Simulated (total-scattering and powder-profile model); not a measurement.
# Distances between atoms in CsCdBr₃: the function G(r)

CsCdBr₃ (space group P6₃/mmc, No. 194); a = 7.861 Å and c = 6.726 Å. The reduced pair distribution function G(r) below was computed from this structure for neutrons, with data up to Q = 24 Å⁻¹.

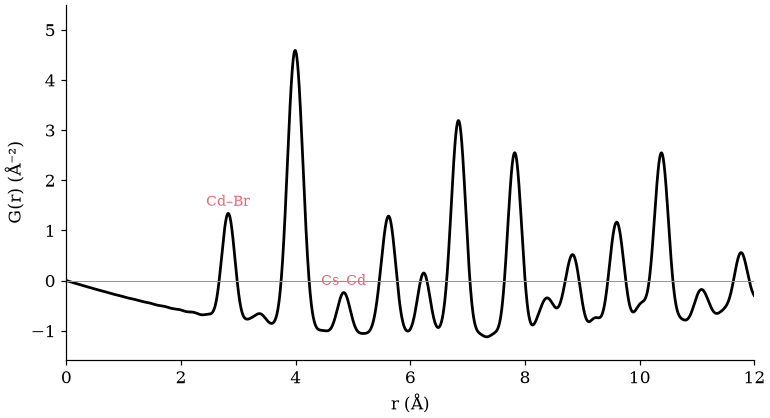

Cd–Br pairs make the first peak, at 2.82 Å. In the structure Cd has six Br neighbours at 2.82 Å. Next come Cd–Cd pairs at 3.36 Å. The crystal is a sphere 20 Å across. Pairs farther apart than that don't exist, so G(r) dies out towards it.

| pair | distance (Å) | neighbours per first atom |
| --- | --- | --- |
| Cd–Br | 2.82 | 6 |
| Cd–Cd | 3.36 | 2 |
| Br–Br | 3.93 to 4.06 | 8 |
| Cs–Br | 3.93 to 4.06 | 12 |
| Cs–Cd | 4.84 | 6 |
| Cd–Br | 5.53 | 6 |
| Br–Br | 5.65 | 6 |
